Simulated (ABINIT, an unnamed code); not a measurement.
# A GW chain in ABINIT: LiF (Griceite), part 2 of 3

Wanted: ground state, empty states, screening and self-energy for LiF (Griceite).

ABINIT 10.8.3.22 (patched build); LDA and many-body steps on it, plane waves. Known limits of the many-body steps: not at the basis limit.

So far. Step 2 (Ground state): The gap is direct, at Γ.

## Step 3: Bands along the symmetry lines

Level of this step: DFT, LDA, plane waves, norm-conserving pseudopotentials (ABINIT).

The cheap functional maps the bands first; the places of the edges decide which points the dearer methods must see.

Contents of run.abi:

```
acell 3*1.0 Angstrom
rprim 
  -0.000000000000 2.014000000000 2.014000000000
  2.014000000000 -0.000000000000 2.014000000000
  2.014000000000 2.014000000000 -0.000000000000
ntypat 2
znucl 3 9
natom 2
typat 1 2
xred 
  0.000000000000 0.000000000000 0.000000000000
  0.500000000000 0.500000000000 0.500000000000
pp_dirpath "pseudos"
pseudos "Li.upf, F.upf"
ecut 36
iscf -2
irdden 1
kptopt 0
nkpt 50
kpt 
  0.00000000 0.00000000 0.00000000
  0.06250000 0.00000000 0.06250000
  0.12500000 0.00000000 0.12500000
  0.18750000 0.00000000 0.18750000
  0.25000000 0.00000000 0.25000000
  0.31250000 0.00000000 0.31250000
  0.37500000 0.00000000 0.37500000
  0.43750000 0.00000000 0.43750000
  0.50000000 0.00000000 0.50000000
  0.51562500 0.03125000 0.51562500
  0.53125000 0.06250000 0.53125000
  0.54687500 0.09375000 0.54687500
  0.56250000 0.12500000 0.56250000
  0.57812500 0.15625000 0.57812500
  0.59375000 0.18750000 0.59375000
  0.60937500 0.21875000 0.60937500
  0.62500000 0.25000000 0.62500000
  0.37500000 0.37500000 0.75000000
  0.32812500 0.32812500 0.65625000
  0.28125000 0.28125000 0.56250000
  0.23437500 0.23437500 0.46875000
  0.18750000 0.18750000 0.37500000
  0.14062500 0.14062500 0.28125000
  0.09375000 0.09375000 0.18750000
  0.04687500 0.04687500 0.09375000
  0.00000000 0.00000000 0.00000000
  0.06250000 0.06250000 0.06250000
  0.12500000 0.12500000 0.12500000
  0.18750000 0.18750000 0.18750000
  0.25000000 0.25000000 0.25000000
  0.31250000 0.31250000 0.31250000
  0.37500000 0.37500000 0.37500000
  0.43750000 0.43750000 0.43750000
  0.50000000 0.50000000 0.50000000
  0.50000000 0.46875000 0.53125000
  0.50000000 0.43750000 0.56250000
  0.50000000 0.40625000 0.59375000
  0.50000000 0.37500000 0.62500000
  0.50000000 0.34375000 0.65625000
  0.50000000 0.31250000 0.68750000
  0.50000000 0.28125000 0.71875000
  0.50000000 0.25000000 0.75000000
  0.50000000 0.21875000 0.71875000
  0.50000000 0.18750000 0.68750000
  0.50000000 0.15625000 0.65625000
  0.50000000 0.12500000 0.62500000
  0.50000000 0.09375000 0.59375000
  0.50000000 0.06250000 0.56250000
  0.50000000 0.03125000 0.53125000
  0.50000000 0.00000000 0.50000000
istwfk *1
nband 12
nbdbuf 2
tolwfr 1e-08
nstep 40
prtwf 0
prtvol 0
indata_prefix "in"
outdata_prefix "out"
tmpdata_prefix "tmp"
```

Started as:

```console
abinit run.abi > log
```

Numbers of over 12 decimals in the logs are rounded to 6 here.

Log:

```text
.Version 10.8.3.22 of ABINIT. v10.8.2 released Aug 2026.

 Symmetries : space group Fm -3 m (#225); Bravais cF (face-center cubic)
[... echo of the input left out ...]
== DATASET  1 ==================================================================
-   mpi_nproc: 1, omp_nthreads: -1 (-1 if OMP is not activated)

--- !DatasetInfo
iteration_state: {dtset: 1, }
dimensions: {natom: 2, nkpt: 50, mband: 12, nsppol: 1, nspinor: 1, nspden: 1, mpw: 1159, }
cutoff_energies: {ecut:  36.0, pawecutdg:  -1.0, }
electrons: {nelect:   1.00000000E+01, charge:   0.00000000E+00, occopt:   1.00000000E+00, tsmear:   1.00000000E-02, }

 Real(R)+Recip(G) space primitive vectors, cartesian coordinates (Bohr,Bohr^-1):
 R(1)=  0.0000000  3.8059084  3.8059084  G(1)= -0.1313747  0.1313747  0.1313747
 R(2)=  3.8059084  0.0000000  3.8059084  G(2)=  0.1313747 -0.1313747  0.1313747
 R(3)=  3.8059084  3.8059084  0.0000000  G(3)=  0.1313747  0.1313747 -0.1313747
 Unit cell volume ucvol=  1.1025670E+02 bohr^3
 Angles (23,13,12)=  6.00000000E+01  6.00000000E+01  6.00000000E+01 degrees

 getcut: wavevector=  0.0000  0.0000  0.0000  ngfft=  30  30  30
         ecut(hartree)=     36.000   => boxcut(ratio)=   2.06592

--- Pseudopotential description ------------------------------------------------
- Li Generated using ONCVPSP code by D. R. Hamann
-  3.00000   3.00000  180309                  znucl, zion, pspdat
12 -1012 1 -1 1944                            pspcod,pspxc,lmax,lloc,mmax
     nproj     2     2     0
  pspatm : epsatm=    2.61415252
         --- l  ekb(1:nproj) -->
             0   -4.854561   -1.448487
             1   -2.179236   -0.444438
 pspatm: atomic psp has been read  and splines computed

- F Generated using ONCVPSP code by D. R. Hamann
-  9.00000   7.00000  201202                  znucl, zion, pspdat
12 -1012 2 -1 824                             pspcod,pspxc,lmax,lloc,mmax
     nproj     2     2     1
  pspatm : epsatm=    4.94580260
         --- l  ekb(1:nproj) -->
             0    6.487052    1.061847
[...]
2   -2.364936
 pspatm: atomic psp has been read  and splines computed

--------------------------------------------------------------------------------

================================================================================
 prteigrs : about to open file out_EIG
 Non-SCF case, kpt    1 (  0.00000  0.00000  0.00000), residuals and eigenvalues=
  9.19E-10  4.06E-09  8.18E-10  2.14E-09  8.37E-09  1.23E-09  3.78E-09  7.37E-09
  1.37E-09  1.82E-09  2.11E-09  6.97E-09
 -1.5084E+00 -7.6724E-01 -5.0181E-02 -5.0181E-02 -5.0181E-02  2.7557E-01
  8.1338E-01  8.1338E-01  8.1338E-01  8.3141E-01  8.3141E-01  8.3141E-01
 Non-SCF case, kpt    2 (  0.06250  0.00000  0.06250), residuals and eigenvalues=
  6.26E-10  2.96E-09  2.00E-09  6.97E-10  3.29E-09  4.38E-09  2.54E-09  5.48E-09
  1.44E-09  9.67E-09  9.41E-09  5.08E-09
 -1.5083E+00 -7.6647E-01 -5.4037E-02 -5.1673E-02 -5.1673E-02  2.8142E-01
[...]
Non-SCF case, kpt    3 (  0.12500  0.00000  0.12500), residuals and eigenvalues=
  9.39E-10  1.37E-09  4.32E-09  2.15E-09  7.94E-09  5.97E-09  2.21E-09  4.14E-09
  8.64E-10  4.61E-09  2.92E-08  1.09E-07
[...]
Non-SCF case, kpt   49 (  0.50000  0.03125  0.53125), residuals and eigenvalues=
[...]
Non-SCF case, kpt   50 (  0.50000  0.00000  0.50000), residuals and eigenvalues=
[...]
-1.5052E+00 -7.4041E-01 -1.6380E-01 -8.7778E-02 -8.7778E-02  4.8021E-01
  5.4165E-01  5.8147E-01  6.7718E-01  6.7718E-01  1.1689E+00  1.3475E+00

--- !ResultsGS
iteration_state: {dtset: 1, }
comment   : Summary of ground state results
lattice_vectors:
- [ -0.0000000,   3.8059084,   3.8059084, ]
- [  3.8059084,  -0.0000000,   3.8059084, ]
- [  3.8059084,   3.8059084,  -0.0000000, ]
lattice_lengths: [   5.38237,    5.38237,    5.38237, ]
lattice_angles: [ 60.000,  60.000,  60.000, ] # degrees, (23, 13, 12)
lattice_volume:   1.1025670E+02
convergence: {deltae:  0.000E+00, res2:  0.000E+00, residm:  9.984E-09, diffor:  0.000E+00, }
etotal    :  -3.18299821E+01
entropy   :   0.00000000E+00
fermie    :  -5.01817454E-02
cartesian_stress_tensor: null
pressure_GPa: null
xred      :
- [  0.0000E+00,   0.0000E+00,   0.0000E+00, Li]
- [  5.0000E-01,   5.0000E-01,   5.0000E-01,  F]
cartesian_forces: null
force_length_stats: {min: null, max: null, mean: null, }

 Integrated electronic density in atomic spheres:
 ------------------------------------------------
 Atom  Sphere_radius  Integrated_density
[...]
================================================================================

 ----iterations are completed or convergence reached----

 Mean square residual over all n,k,spin=   33.976E-10; max=  99.842E-10
 reduced coordinates (array xred) for    2 atoms
       0.000000000000      0.000000000000      0.000000000000
       0.500000000000      0.500000000000      0.500000000000

 cartesian coordinates (angstrom) at end:
[...]
length scales=  1.889726125908  1.889726125908  1.889726125908 bohr
              =  1.000000000000  1.000000000000  1.000000000000 angstroms
 prteigrs : about to open file out_EIG
 Eigenvalues (hartree) for nkpt=  50  k points:
 kpt#   1, nband= 12, wtk=  1.00000, kpt=  0.0000  0.0000  0.0000 (reduced coord)
[...]
kpt#   2, nband= 12, wtk=  1.00000, kpt=  0.0625  0.0000  0.0625 (reduced coord)
[...]
kpt#   3, nband= 12, wtk=  1.00000, kpt=  0.1250  0.0000  0.1250 (reduced coord)
[...]
kpt#  49, nband= 12, wtk=  1.00000, kpt=  0.5000  0.0313  0.5313 (reduced coord)
  -1.50523   -0.74045   -0.16317   -0.08865   -0.08748    0.48025    0.53873    0.58135
   0.67587    0.68372    1.17027    1.35503
 kpt#  50, nband= 12, wtk=  1.00000, kpt=  0.5000  0.0000  0.5000 (reduced coord)
  -1.50523   -0.74041   -0.16380   -0.08778   -0.08778    0.48021    0.54165    0.58147
   0.67718    0.67718    1.16894    1.34752

== END DATASET(S) ==============================================================
================================================================================

 -outvars: echo values of variables after computation  --------
            nband          12
             nkpt          50
          spgroup         225
 [... the other variables as echoed above ...]

 Calculation completed.
```

Numbers from this step:

| Quantity | Value |
| --- | --- |
| gap | 8.863 eV |
| k of the valence top | 0.0469, 0.0469, 0.0938 |
| k of the conduction bottom | 0, 0, 0 |
| least direct gap | 8.864 eV |

The gap is 8.863 eV, −0.001 eV from the run before at this level.

The electronic bands at the labelled points (eV, zero at the top of the highest filled band; v1 is the highest filled band, c1 the lowest empty one):

| point | v4 | v3 | v2 | v1 | c1 | c2 | c3 | c4 |
| --- | --- | --- | --- | --- | --- | --- | --- | --- |
| Γ | -19.51 | 0.00 | 0.00 | 0.00 | 8.86 | 23.50 | 23.50 | 23.50 |
| X | -18.78 | -3.09 | -1.02 | -1.02 | 14.43 | 16.10 | 17.19 | 19.79 |
| U | -18.83 | -2.57 | -1.60 | -0.75 | 14.11 | 14.52 | 18.12 | 19.23 |
| jump to K | -18.83 | -2.57 | -1.60 | -0.75 | 14.11 | 14.52 | 18.12 | 19.23 |
| Γ | -19.51 | 0.00 | 0.00 | 0.00 | 8.86 | 23.50 | 23.50 | 23.50 |
| L | -19.07 | -2.56 | -0.23 | -0.23 | 10.43 | 16.39 | 18.47 | 18.47 |
| W | -18.81 | -2.14 | -2.14 | -0.81 | 14.67 | 14.67 | 17.05 | 18.95 |
| X | -18.78 | -3.09 | -1.02 | -1.02 | 14.43 | 16.10 | 17.19 | 19.79 |

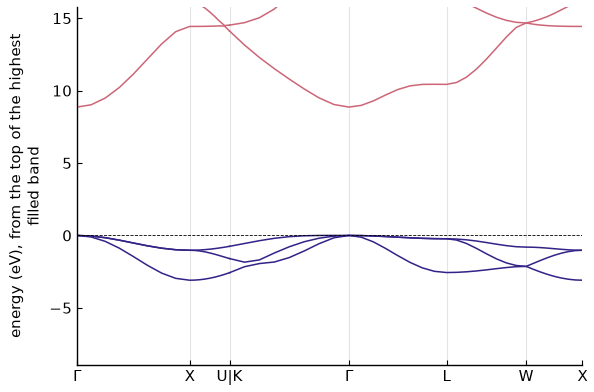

Electronic bands along the path; lines of filled and empty bands in two colours.

## Step 4: Empty states on the mesh, 6×6×6 mesh, 23 bands

The sums over transitions need many empty states on a uniform mesh; this step solves for them.

Contents of run.abi:

```
acell 3*1.0 Angstrom
rprim 
  -0.000000000000 2.014000000000 2.014000000000
  2.014000000000 -0.000000000000 2.014000000000
  2.014000000000 2.014000000000 -0.000000000000
ntypat 2
znucl 3 9
natom 2
typat 1 2
xred 
  0.000000000000 0.000000000000 0.000000000000
  0.500000000000 0.500000000000 0.500000000000
pp_dirpath "pseudos"
pseudos "Li.upf, F.upf"
ecut 36
ngkpt 6 6 6
nshiftk 1
shiftk 0 0 0
kptopt 1
chksymbreak 0
iscf -2
irdden 1
istwfk *1
nband 23
nbdbuf 4
tolwfr 1e-09
nstep 60
prtvol 0
indata_prefix "in"
outdata_prefix "out"
tmpdata_prefix "tmp"
```

Started as:

```console
abinit run.abi > log
```

Log:

```text
.Version 10.8.3.22 of ABINIT. v10.8.2 released Aug 2026.

 Symmetries : space group Fm -3 m (#225); Bravais cF (face-center cubic)
[... echo of the input left out ...]
== DATASET  1 ==================================================================
-   mpi_nproc: 1, omp_nthreads: -1 (-1 if OMP is not activated)

--- !DatasetInfo
iteration_state: {dtset: 1, }
dimensions: {natom: 2, nkpt: 16, mband: 23, nsppol: 1, nspinor: 1, nspden: 1, mpw: 1158, }
cutoff_energies: {ecut:  36.0, pawecutdg:  -1.0, }
electrons: {nelect:   1.00000000E+01, charge:   0.00000000E+00, occopt:   1.00000000E+00, tsmear:   1.00000000E-02, }

 Real(R)+Recip(G) space primitive vectors, cartesian coordinates (Bohr,Bohr^-1):
 R(1)=  0.0000000  3.8059084  3.8059084  G(1)= -0.1313747  0.1313747  0.1313747
 R(2)=  3.8059084  0.0000000  3.8059084  G(2)=  0.1313747 -0.1313747  0.1313747
 R(3)=  3.8059084  3.8059084  0.0000000  G(3)=  0.1313747  0.1313747 -0.1313747
 Unit cell volume ucvol=  1.1025670E+02 bohr^3
 Angles (23,13,12)=  6.00000000E+01  6.00000000E+01  6.00000000E+01 degrees

 getcut: wavevector=  0.0000  0.0000  0.0000  ngfft=  30  30  30
         ecut(hartree)=     36.000   => boxcut(ratio)=   2.06592

--- Pseudopotential description ------------------------------------------------
- Li Generated using ONCVPSP code by D. R. Hamann
-  3.00000   3.00000  180309                  znucl, zion, pspdat
12 -1012 1 -1 1944                            pspcod,pspxc,lmax,lloc,mmax
     nproj     2     2     0
  pspatm : epsatm=    2.61415252
         --- l  ekb(1:nproj) -->
             0   -4.854561   -1.448487
             1   -2.179236   -0.444438
 pspatm: atomic psp has been read  and splines computed

- F Generated using ONCVPSP code by D. R. Hamann
-  9.00000   7.00000  201202                  znucl, zion, pspdat
12 -1012 2 -1 824                             pspcod,pspxc,lmax,lloc,mmax
     nproj     2     2     1
  pspatm : epsatm=    4.94580260
         --- l  ekb(1:nproj) -->
             0    6.487052    1.061847
[...]
2   -2.364936
 pspatm: atomic psp has been read  and splines computed

--------------------------------------------------------------------------------

================================================================================
 prteigrs : about to open file out_EIG
 Non-SCF case, kpt    1 (  0.00000  0.00000  0.00000), residuals and eigenvalues=
  1.63E-10  4.29E-11  1.55E-10  1.27E-10  1.59E-10  9.01E-11  3.26E-11  6.10E-11
  3.37E-10  2.98E-11  2.42E-10  4.92E-10  7.52E-11  3.66E-11  2.25E-10  9.36E-11
  3.59E-10  7.79E-10  9.83E-11  1.02E-07  1.77E-06  3.02E-05  6.51E-03
 -1.5084E+00 -7.6724E-01 -5.0181E-02 -5.0181E-02 -5.0181E-02  2.7557E-01
  8.1338E-01  8.1338E-01  8.1338E-01  8.3141E-01  8.3141E-01  8.3141E-01
  9.3882E-01  1.0968E+00  1.0968E+00  1.5889E+00  1.5889E+00  1.5889E+00
  1.7302E+00  2.3315E+00  2.3315E+00  2.3315E+00  2.4412E+00
 prteigrs : prtvol=0 or 1, do not print more k-points.

--- !ResultsGS
iteration_state: {dtset: 1, }
comment   : Summary of ground state results
lattice_vectors:
- [ -0.0000000,   3.8059084,   3.8059084, ]
- [  3.8059084,  -0.0000000,   3.8059084, ]
- [  3.8059084,   3.8059084,  -0.0000000, ]
lattice_lengths: [   5.38237,    5.38237,    5.38237, ]
lattice_angles: [ 60.000,  60.000,  60.000, ] # degrees, (23, 13, 12)
lattice_volume:   1.1025670E+02
convergence: {deltae:  0.000E+00, res2:  0.000E+00, residm:  9.774E-10, diffor:  0.000E+00, }
etotal    :  -3.18299821E+01
entropy   :   0.00000000E+00
fermie    :  -5.01817454E-02
cartesian_stress_tensor: null
pressure_GPa: null
xred      :
- [  0.0000E+00,   0.0000E+00,   0.0000E+00, Li]
- [  5.0000E-01,   5.0000E-01,   5.0000E-01,  F]
cartesian_forces: null
force_length_stats: {min: null, max: null, mean: null, }

 Integrated electronic density in atomic spheres:
 ------------------------------------------------
 Atom  Sphere_radius  Integrated_density
[...]
================================================================================

 ----iterations are completed or convergence reached----

 Mean square residual over all n,k,spin=   28.478E-11; max=  97.745E-11
 reduced coordinates (array xred) for    2 atoms
       0.000000000000      0.000000000000      0.000000000000
       0.500000000000      0.500000000000      0.500000000000

 cartesian coordinates (angstrom) at end:
    1      0.000000     0.000000     0.000000
    2      2.014000     2.014000     2.014000
 length scales=  1.889726125908  1.889726125908  1.889726125908 bohr
              =  1.000000000000  1.000000000000  1.000000000000 angstroms
 prteigrs : about to open file out_EIG
 Eigenvalues (hartree) for nkpt=  16  k points:
 kpt#   1, nband= 23, wtk=  0.00463, kpt=  0.0000  0.0000  0.0000 (reduced coord)
  -1.50840   -0.76724   -0.05018   -0.05018   -0.05018    0.27557    0.81338    0.81338
   0.81338    0.83141    0.83141    0.83141    0.93882    1.09677    1.09677    1.58893
   1.58893    1.58893    1.73022    2.33150    2.33150    2.33151    2.44115
 prteigrs : prtvol=0 or 1, do not print more k-points.

== END DATASET(S) ==============================================================
================================================================================

 -outvars: echo values of variables after computation  --------
            nband          23
             nkpt          16
          spgroup         225
 [... the other variables as echoed above ...]

 Calculation completed.
```

This step gave:

| Item | Value |
| --- | --- |
| gap | 8.864 eV |
| k of the valence top | 0, 0, 0 |
| k of the conduction bottom | 0, 0, 0 |
| least direct gap | 8.864 eV |
| k points computed | 16 |
| lowest point of the top converged band, above the valence top | 47.86 eV |

On this mesh the gap is 8.864 eV.

## Step 5: Screening, 6×6×6 mesh, 19 bands, screening to 119.7 eV

The RPA dielectric matrix is built and inverted for each q.

This step: RPA screening on LDA, plane waves, norm-conserving pseudopotentials.

Edit run.abi of step 4 so:

```diff
@@ -20,10 +20,11 @@
 chksymbreak 0
-iscf -2
-irdden 1
 istwfk *1
-nband 23
-nbdbuf 4
-tolwfr 1e-09
-nstep 60
-prtvol 0
+occopt 1
+irdwfk 1
+optdriver 3
+nband 19
+ecuteps 4.4
+inclvkb 2
+awtr 1
+symchi 1
 indata_prefix "in"
```

Started as:

```console
abinit run.abi > log
```

Log:

```text
.Version 10.8.3.22 of ABINIT. v10.8.2 released Aug 2026.

 Symmetries : space group Fm -3 m (#225); Bravais cF (face-center cubic)
[... echo of the input left out ...]
== DATASET  1 ==================================================================
-   mpi_nproc: 1, omp_nthreads: -1 (-1 if OMP is not activated)

--- !DatasetInfo
iteration_state: {dtset: 1, }
dimensions: {natom: 2, nkpt: 16, mband: 19, nsppol: 1, nspinor: 1, nspden: 1, mpw: 1158, }
cutoff_energies: {ecut:  36.0, pawecutdg:  -1.0, }
electrons: {nelect:   1.00000000E+01, charge:   0.00000000E+00, occopt:   1.00000000E+00, tsmear:   1.00000000E-02, }

 SCREENING: Calculation of the susceptibility and dielectric matrices

 Based on a program developped by R.W. Godby, V. Olevano, G. Onida, and L. Reining.
 Incorporated in ABINIT by V. Olevano, G.-M. Rignanese, and M. Torrent.
.Using double precision arithmetic ; gwpc =  8

[... cell and pseudopotentials left out ...]
--------------------------------------------------------------------------------

 ==== K-mesh for the wavefunctions ====
 Number of points in the irreducible wedge :    16
[... list of points left out ...]
 Together with 48 symmetry operations and time-reversal symmetry
 yields   216 points in the full Brillouin Zone.

 ==== Q-mesh for the screening function ====
 Number of points in the irreducible wedge :    16
[... list of points left out ...]
 Together with 48 symmetry operations and time-reversal symmetry
 yields   216 points in the full Brillouin Zone.

 setmesh: FFT mesh size selected  =    20x   20x   20
          total number of points  =         8000

 vcoul_init : cutoff-mode = AUXILIARY_FUNCTION
 q-points for optical limit:   1
     1)      0.000010    0.000020    0.000030

- screening: taking advantage of time-reversal symmetry
- Maximum band index for partially occupied states nbvw = 5
- Remaining bands to be divided among processors   nbcw = 14
- Number of bands treated by each node ~14

 Number of electrons calculated from density =   10.0000; Expected =   10.0000
 average of density, n =  0.090697
 r_s =    1.3807
 omega_plasma =   29.0505 [eV]

 calculating chi0 at frequencies [eV] :
  1    0.000000E+00    0.000000E+00
  2    0.000000E+00    2.905047E+01

--------------------------------------------------------------------------------
  q-point number  1        q = ( 0.000000, 0.000000, 0.000000) [r.l.u.]
--------------------------------------------------------------------------------
[... chi0 elements left out ...]
 For q-point:  0.000010 0.000020 0.000030
  dielectric constant =   2.0140
  dielectric constant without local fields =   2.0976

  Average fulfillment of the sum rule on Im[epsilon] for q-point    1 :     26.42  [%]
[... wings left out ...]
  q-point number  2        q = ( 0.166667, 0.000000, 0.000000) [r.l.u.]
--------------------------------------------------------------------------------
[... chi0 elements left out ...]
  Average fulfillment of the sum rule on Im[epsilon] for q-point    2 :     55.81  [%]

 [... 14 further q-points ...]
```

Numbers from this step:

```yaml
eps_infinity_with_local_fields_on_this_mesh_along_the_program_s_q_direction: 2.014
the_same_without_local_fields: 2.098
plasma_frequency: 29.05 eV
plane_waves_in_the_screening_matrix: 59
```

Local fields lower ε∞ by 4 %.

(Continued in part 3 of 3.)

[Paths, hosts, dates, memory and timing lines, banners, echoed tables and standing remarks are left out of the program output.]

[Logs are printed without paths, hosts, clocks, repeated set-up lines and the standing remarks that a program may print on its own settings, such as how far it seeks lower states.]

[Runs of the session that timed out or met a known fault of the program may be left out.]

[Hosts, paths, dates, database ids (printed as entryN), source tags and the programs' standing remarks are cut or masked in the printed files.]

[G0W0 gaps are taken among the corrected bands and points alone; a level outside them can change the order at an edge.]

[Where the unnamed code stands beside ABINIT at settings called matched, ABINIT's density can come from a denser mesh and the files from another edition; pairs whose starting gaps differed by over 0.03 eV were left out, so agreement reads better than it is.]
